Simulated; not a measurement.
Single-point calculation of Co

Co (2 atoms in the cell), computed with DFT r2SCAN, scalar-relativistic, plane waves, PAW, spin-polarised.

The structure derives from a Materials Project entry. It belongs to a series of runs on one base structure; here: the database's cell and atoms. Figures and captions count atoms from 1; the log counts them from 0 in places.

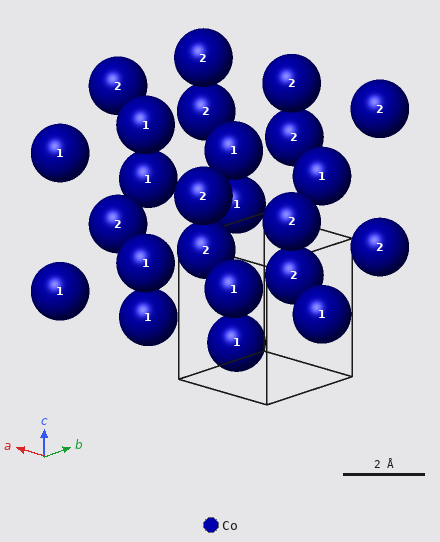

Fig. 1: The input geometry (spheres-only view of the cell of the calculation, repeated 3 × 2 × 2, seen at an oblique angle; atoms are numbered from 1 in the order of the input). An atom can appear more than once, as a periodic image.

### Summary

| quantity | value |
| --- | --- |
| outcome | converged |
| space group (tolerance 0.01 Å) | P-3m1 (164) |
| electrons treated | 34 |
| free energy | −10263.0574 eV |
| Fermi energy | 18.717 eV |
| gap on the k-point mesh | none (metallic) |
| net moment of the cell | 3.57 μB |
| integrated absolute moment | 4.20 μB |
| pressure | −3.48 GPa |
| largest force (length of the vector) | 0.178 eV/Å |
| hardware | 1 thread of AMD EPYC (Zen 3), 189 GiB of memory available, shared host |
| wall time | 2.8 min |
| peak memory | 0.66 GiB |

### Notes

The electronic state found may not be the lowest one. The program warns: the state was not tested for a lower one.

### Input file
```yaml
crystal:
  lattice:
    - [2.4873648738, 0.0, 0.0]
    - [-1.2436824369, 2.1541211692, 0.0]
    - [0.0, 0.0, 4.0632895034]
  atoms:
    - { symbol: Co, position: [0.66666667, 0.33333333, 0.259861], spin: 2.1 }
    - { symbol: Co, position: [0.33333333, 0.66666667, 0.740139], spin: 2.1 }
basis:
  ecutwfc: 500
kpoints:
  mp_grid: { grid: [18, 18, 10] }
hamiltonian:
  xc: r2scan
scf:
  occupations: { method: gaussian, width: 0.1 }
output:
  forces: true
  stress: true
  eigenvalues: true
  populations: true
magnetization:
  spin_polarized: true
```

Run as:
```bash
dft run input.yaml --threads 1 --pin off --max-ram 2560MiB --backend cpu --events-out ev --progress --plain --runs-dir out
```

### What the program printed
```
Engine: dft, x86_64-unknown-linux-gnu
Pseudopotentials: kind: paw
Pseudopotential: Co, paw, valence charge 17, recommended cutoff 500 eV (meta_gga), Co.paw
Functional definition: r2SCAN
  parameter k0 = 0.174
  parameter k1 = 0.065
  parameter a1 = 4.9479
  exchange = r2scan_x(k0 = k0, k1 = k1, a1 = a1)
  correlation = r2scan_c
Crystal: 2 atoms, lattice volume = 21.771 Å³
Basis set: ecut = 500 eV, 549 PW (Γ), exchange–correlation on 80×80×120 points (64 copies of the dense FFT grid, shifted against one another)
Bands: 24, of which v1, the nominal top of the filled ones, is band 17 counted from 1 (16 counted from 0)
Symmetry: 12 space group operations
Space group: P-3m1 (ITA 164), of the structure as read, at distance tolerance 2.8e-5 Å
Magnetic group: BNS 164.85 (UNI 1315), of the structure as read, at distance tolerance 2.8e-5 Å
k-points: 330 of 3240
Non-local potential: Co, projectors of the file, l = 0: 3, l = 1: 2, l = 2: 3, l = 3: 1
PAW form: soft (Blöchl's): semilocal exchange-correlation on the pseudo side does not see the compensation charge
PAW frozen core: Co, regenerated for the run's functional (the file was generated under x = pbe(κ = 0.804, μ = 0.2195149727645171), c = pbe(β = 0.06672455060314922))
PAW one-centre angular grid: Co, 590 points (default); XC on 160 Gauss nodes
Initial density: superposition of atomic densities (chi_scale 0.1, normalization cell)
Starting moments: Σ|m| = 4.2 μB on 2 of 2 sites
Initial wavefunctions: pseudopotential atomic-orbital guess
Functional: x = r2scan, c = r2scan; τ floored in thin density (d = 2e-4 eV/Å³)
SCF iter   1: F=—  HF=-10262.155504 eV  |F-HF|=—  |Δ(HF+E_count)|=         —  Δρ=9.92e-2 (↑2.67e-2 ↓9.92e-2)  dr2=2.01e0  dr2_τ=1.73e-2  dr2_m=2.87e-1  M=3.864 μB ∫|m|=4.119 μB  β_m=1.00  ethr=3.10e-3  ⟨swp⟩=5.4  Hψ=59295  notcnv=0
Mixer restart at iter 1: flushing history
preconditioner: auto → none  [metal: Δε(μ)=0.004 eV  Ē_g=11.138 eV  σ=0.100 eV  W_gap=0.02  n_scr=8 (ndim 8)  ℏωp=33.8 eV  f_vac=0.000  D(μ)=1.51/eV (n_scr^D=22)  sad-step TF]
SCF iter   2: F=—  HF=-10261.781834 eV  |F-HF|=—  |Δ(HF+E_count)|=   3.74e-1  Δρ=2.39e-2 (↑9.20e-3 ↓2.39e-2)  dr2=1.58e-1  dr2_τ=1.71e-2  dr2_m=2.37e-2  M=3.754 μB ∫|m|=4.263 μB  β_m=1.00  ethr=3.10e-3  ⟨swp⟩=2.2  Hψ=28005  notcnv=0  defer=1298  κ⁻¹=1.0e0(r=1)
SCF iter   3: F=—  HF=-10262.319083 eV  |F-HF|=—  |Δ(HF+E_count)|=         —  Δρ=9.39e-3 (↑7.01e-3 ↓9.39e-3)  dr2=1.65e-2  dr2_τ=8.96e-4  dr2_m=6.30e-4  M=3.682 μB ∫|m|=4.304 μB  β_m=1.00  ethr=4.65e-4  ⟨swp⟩=2.0  Hψ=22117  notcnv=0  defer=1305
Mixer restart at iter 3: flushing history
SCF iter   4: F=—  HF=-10262.621629 eV  |F-HF|=—  |Δ(HF+E_count)|=   3.03e-1  Δρ=8.24e-3 (↑5.70e-3 ↓8.24e-3)  dr2=1.30e-2  dr2_τ=4.80e-4  dr2_m=4.68e-4  M=3.657 μB ∫|m|=4.289 μB  β_m=1.00  ethr=4.85e-5  ⟨swp⟩=2.5  Hψ=29691  notcnv=0  defer=1291  κ⁻¹=1.0e0(r=1)
SCF iter   5: F=—  HF=-10262.802162 eV  |F-HF|=—  |Δ(HF+E_count)|=   1.81e-1  Δρ=6.93e-3 (↑4.17e-3 ↓6.93e-3)  dr2=9.85e-3  dr2_τ=3.03e-4  dr2_m=4.63e-4  M=3.638 μB ∫|m|=4.274 μB  β_m=1.00  ethr=3.83e-5  ⟨swp⟩=2.2  Hψ=28919  notcnv=0  defer=1289  κ⁻¹=7.2e-2(r=2)
SCF iter   6: F=—  HF=-10263.029635 eV  |F-HF|=—  |Δ(HF+E_count)|=   2.27e-1  Δρ=3.24e-3 (↑2.50e-3 ↓3.24e-3)  dr2=3.93e-3  dr2_τ=2.21e-5  dr2_m=4.43e-5  M=3.592 μB ∫|m|=4.227 μB  β_m=1.00  ethr=2.90e-5  ⟨swp⟩=2.0  Hψ=30685  notcnv=0  defer=1292  κ⁻¹=1.4e-2(r=3)
SCF iter   7: F=—  HF=-10263.054000 eV  |F-HF|=—  |Δ(HF+E_count)|=   2.44e-2  Δρ=1.29e-3 (↑1.10e-3 ↓1.29e-3)  dr2=5.17e-4  dr2_τ=8.79e-6  dr2_m=1.54e-5  M=3.577 μB ∫|m|=4.208 μB  β_m=1.00  ethr=1.16e-5  ⟨swp⟩=2.5  Hψ=31979  notcnv=0  defer=1274  κ⁻¹=9.7e-3(r=4)
SCF iter   8: F=—  HF=-10263.056239 eV  |F-HF|=—  |Δ(HF+E_count)|=   2.24e-3  Δρ=8.48e-4 (↑5.07e-4 ↓8.48e-4)  dr2=6.35e-5  dr2_τ=1.78e-6  dr2_m=9.10e-6  M=3.574 μB ∫|m|=4.203 μB  β_m=1.00  ethr=1.52e-6  ⟨swp⟩=2.0  Hψ=24126  notcnv=0  defer=1276  κ⁻¹=3.1e-3(r=5)
SCF iter   9: F=—  HF=-10263.056919 eV  |F-HF|=—  |Δ(HF+E_count)|=   6.81e-4  Δρ=5.80e-4 (↑4.41e-4 ↓5.80e-4)  dr2=5.53e-5  dr2_τ=8.90e-7  dr2_m=1.94e-6  M=3.571 μB ∫|m|=4.198 μB  β_m=1.00  ethr=1.87e-7  ⟨swp⟩=2.0  Hψ=27298  notcnv=0  defer=1287  κ⁻¹=3.0e-4(r=6)
SCF iter  10: F=—  HF=-10263.057284 eV  |F-HF|=—  |Δ(HF+E_count)|=   3.64e-4  Δρ=1.59e-4 (↑1.29e-4 ↓1.59e-4)  dr2=2.05e-6  dr2_τ=1.93e-7  dr2_m=1.11e-6  M=3.572 μB ∫|m|=4.196 μB  β_m=1.00  ethr=1.63e-7  ⟨swp⟩=2.0  Hψ=27315  notcnv=0  defer=1291  κ⁻¹=4.5e-5(r=7)
SCF iter  11: F=—  HF=-10263.057292 eV  |F-HF|=—  |Δ(HF+E_count)|=   8.02e-6  Δρ=9.19e-5 (↑9.19e-5 ↓6.65e-5)  dr2=2.75e-7  dr2_τ=5.97e-8  dr2_m=1.00e-6  M=3.573 μB ∫|m|=4.195 μB  β_m=1.00  ethr=6.03e-9  ⟨swp⟩=2.2  Hψ=27682  notcnv=0  defer=1291  κ⁻¹=2.7e-5(r=8)
SCF iter  12: F=—  HF=-10263.057354 eV  |F-HF|=—  |Δ(HF+E_count)|=   6.19e-5  Δρ=5.27e-5 (↑5.27e-5 ↓4.89e-5)  dr2=1.26e-7  dr2_τ=1.51e-8  dr2_m=4.23e-7  M=3.573 μB ∫|m|=4.196 μB  β_m=1.00  ethr=8.08e-10  ⟨swp⟩=2.6  Hψ=29035  notcnv=0  defer=1291  κ⁻¹=7.2e-6(r=8)
SCF iter  13: F=—  HF=-10263.057393 eV  |F-HF|=—  |Δ(HF+E_count)|=   3.92e-5  Δρ=1.24e-5 (↑1.13e-5 ↓1.24e-5)  dr2=2.02e-8  dr2_τ=2.69e-9  dr2_m=4.24e-9  M=3.575 μB ∫|m|=4.198 μB  β_m=1.00  ethr=3.70e-10  ⟨swp⟩=3.0  Hψ=33186  notcnv=0  defer=1286  κ⁻¹=8.4e-7(r=8)
SCF iter  14: F=—  HF=-10263.057393 eV  |F-HF|=—  |Δ(HF+E_count)|=   1.47e-7  Δρ=1.02e-5 (↑5.05e-6 ↓1.02e-5)  dr2=1.16e-8  dr2_τ=3.19e-10  dr2_m=5.46e-9  M=3.575 μB ∫|m|=4.198 μB  β_m=1.00  ethr=5.94e-11  ⟨swp⟩=3.1  Hψ=30754  notcnv=0  defer=1287  κ⁻¹=3.9e-7(r=8)
SCF iter  15: F=—  HF=-10263.057393 eV  |F-HF|=—  |Δ(HF+E_count)|=   5.14e-7  Δρ=1.98e-6 (↑1.73e-6 ↓1.98e-6)  dr2=5.03e-10  dr2_τ=1.80e-11  dr2_m=4.83e-11  M=3.575 μB ∫|m|=4.198 μB  β_m=1.00  ethr=3.41e-11  ⟨swp⟩=2.5  Hψ=28524  notcnv=0  defer=1286  κ⁻¹=1.1e-6(r=8)
SCF iter  16: F=-10263.057393 eV  HF=-10263.057393 eV  |F-HF|=9.31e-10  |Δ(HF+E_count)|=   1.09e-8  Δρ=2.58e-6 (↑1.64e-6 ↓2.58e-6)  dr2=2.02e-9  dr2_τ=9.66e-12  dr2_m=7.02e-11  M=3.575 μB ∫|m|=4.198 μB  ethr=1.48e-12  ⟨swp⟩=5.3  Hψ=58722  notcnv=0
SCF 1 converged in 16 iterations: F = -10263.057393 eV  dr2 = 2.02e-9
  greatest PAW one-centre occupation: 1.004 electrons in one spin orbital (limit 2), on the Co atom at site 1 (counted from 0), in its partial waves of l = 1
```

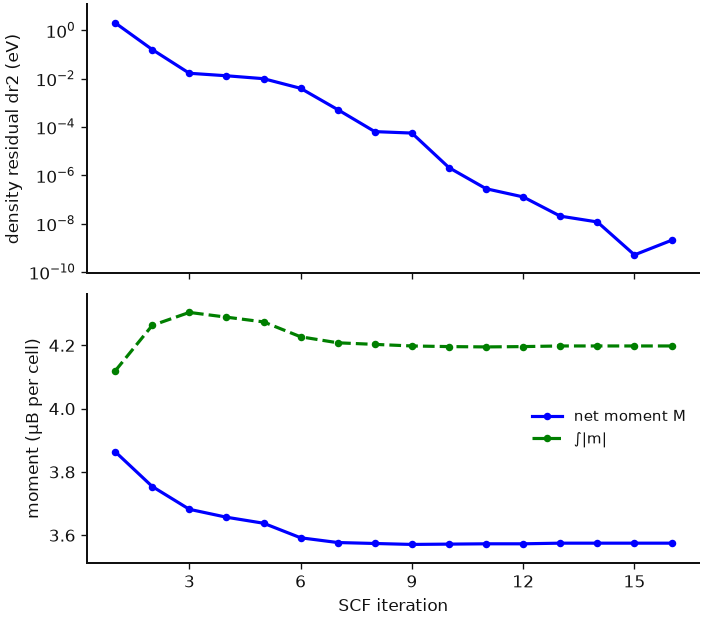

Fig. 2: Convergence of the self-consistent field: density residual dr2 and magnetic moment against the SCF iteration. The residual comes down, with one marked jump up, by a factor of about 4, at step 16. The net moment goes from 3.9 to 3.6 μB per cell.

```
this state was not tested for a lower state beside it, because the mixer in use, unlike msr1, does not test its closes by its own steps (another_mixer; see scf.mixing.algorithm and scf.lower_state_search)
SCF converged after 16 iterations
Magnetization: 3.5747 μB (18.7873 up, 15.2127 down)
Absolute magnetization: 4.2019 μB (∫|ρ↑−ρ↓|, with the PAW one-centre terms)
Spin contamination: 0.1397 ħ² per cell (⟨S²⟩ above its minimum at these occupations)
Per-site moments (μB) at R_I (Å): [(1.9303738125062022, 0.9994691688402235), (1.9303738125062022, 0.9994691688402235)]
Free energy (F): -10263.057393 eV
Harris-Foulkes:  -10263.057393 eV  (|F-HF|=9.31e-10)
Internal energy: -10263.052768 eV  (E = F + TS)
E sigma→0 (E₀):  -10263.055081 eV
Entropy (-TS):   -0.004625 eV (-2.312 meV/atom)
Fermi energy:    18.717161 eV
--- Per-component energies (eV) ---
  E_band       = -541.397802
  E_kinetic    = 907.700531
  E_local      = -5690.264970  (includes V_loc(G=0)·N_el)
  E_nonlocal   = 911.977756
  E_hartree    = 2386.792520
  E_xc         = -315.240176
  E_vxc        = -459.819348  (∫ρ·V_xc dr)
  E_paw        = -3047.267742  (= ΣΔE_a)
  E_vpaw       = -1014.009472  (= ΣTr[D̂ρ^β])
  E_aug_tail   = 0.000072  (compensation charges beyond the density's cutoff)
  E_vtau       = 29.428308  (kinetic-family band-sum trace: ∫τ·v_τ [+ j·A + Jᵃ·Aᵃ] dr)
  E_ewald      = -5416.160346
  E_core_change = -0.590412  (= ΣΔE_core)
  E_smearing   = -0.004625  (= −TS)
  E_closure    = 0.000000  (closes the sum)
  Σ components = -10263.057393   (vs F -10263.057393, Δ=0.00e0)
--- Forces (eV/Å), atoms counted from 1 ---
  atom   1  Co    -0.00000000     0.00000000    -0.17840916
  atom   2  Co     0.00000000    -0.00000000     0.17840916
  max |Σ_I F_I| component: 2.78e-17 eV/Å
--- Stress (GPa, compression-positive) ---
       -3.602281       0.000000      -0.000000
       -0.000000      -3.602281      -0.000000
       -0.000000      -0.000000      -3.225568
  P = ⅓ Tr σ = -3.4767 GPa (-34.767 kbar)
--- Band table (eV; the first three rows and the last of 660) ---
  k-point 0 ↑: bands = ["-81.7333", "-81.6792", "-43.6840", "-43.3856", "-43.3856", "-43.3628", "-43.3386", "-43.3386", "9.2252", "12.8388", "15.2320", "15.2506", "15.2506", "15.5810", "15.5810", "15.9037", "15.9037", "17.0131", "17.0131", "18.2653", "24.5678", "41.1946", "43.6913", "43.6913"]
  k-point 1 ↑: bands = ["-81.7321", "-81.6804", "-43.6767", "-43.3846", "-43.3846", "-43.3703", "-43.3396", "-43.3396", "9.3278", "12.8272", "15.2070", "15.2233", "15.2233", "15.5574", "15.5574", "15.9614", "15.9614", "17.0088", "17.0088", "17.8099", "25.2160", "41.1600", "43.3698", "43.7838"]
  k-point 2 ↑: bands = ["-81.7288", "-81.6837", "-43.6557", "-43.3919", "-43.3817", "-43.3817", "-43.3425", "-43.3425", "9.6309", "12.7680", "15.1362", "15.1709", "15.1709", "15.4930", "15.4930", "16.1025", "16.1025", "16.8448", "16.9912", "16.9912", "26.7817", "40.7135", "41.7064", "43.6039"]
  k-point 329 ↓: bands = ["-78.5682", "-78.5682", "-40.5657", "-40.5657", "-40.5038", "-40.4676", "-40.3351", "-40.3351", "15.7682", "15.9432", "15.9500", "15.9500", "16.7925", "16.7925", "18.2226", "19.0731", "19.9488", "19.9488", "25.0122", "25.0122", "26.7361", "26.7973", "29.2495", "29.2495"]
--- Löwdin populations: 2 sites ---
  site symbol       q [e]    m [muB]
     0     Co     16.7564     1.8992
     1     Co     16.7564     1.8992
  spilling = 0.014327 (of n_electrons = 34.000000)
```

### File populations.tsv
```
# site	symbol	l	j	q_up	q_dn
# orbitals = lowdin
# n_electrons = 34.000000
# spilling = 0.014327
0	Co	0_3S	-	0.993569	0.993965
0	Co	0_4S	-	0.472066	0.517903
0	Co	1_3P	-	2.998872	2.998783
0	Co	2_3D	-	4.863323	2.917969
1	Co	0_3S	-	0.993569	0.993965
1	Co	0_4S	-	0.472066	0.517903
1	Co	1_3P	-	2.998872	2.998783
1	Co	2_3D	-	4.863323	2.917969
```

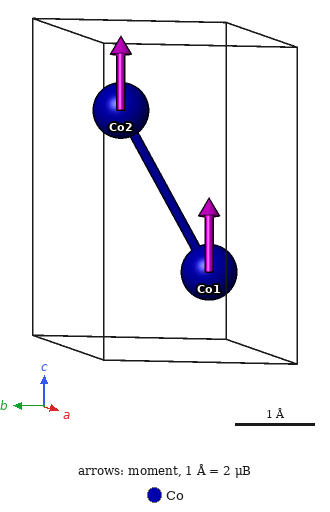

Fig. 3: Magnetic moments of the sites as pink arrows (ball-and-stick view of the cell of the calculation, seen at an oblique angle; atoms are numbered from 1 in the order of the input); small moments hardly show. The run is collinear, so the axis drawn is arbitrary. Site moments: Co1, Co2 (1.93 μB). They are counted near the atoms and needn't add up to the moment of the cell.

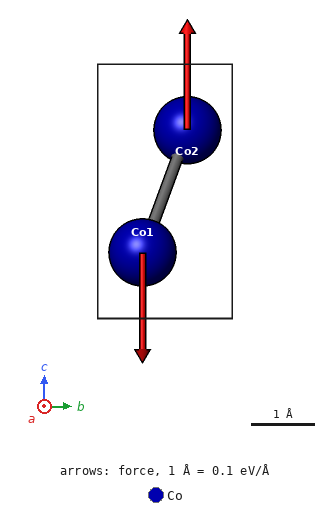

Fig. 4: Forces on the atoms as red arrows (ball-and-stick view of the cell of the calculation, along the a axis; atoms are numbered from 1 in the order of the input). The largest act on Co1, Co2 (0.18 eV/Å). The geometry is not a stationary point of this energy.
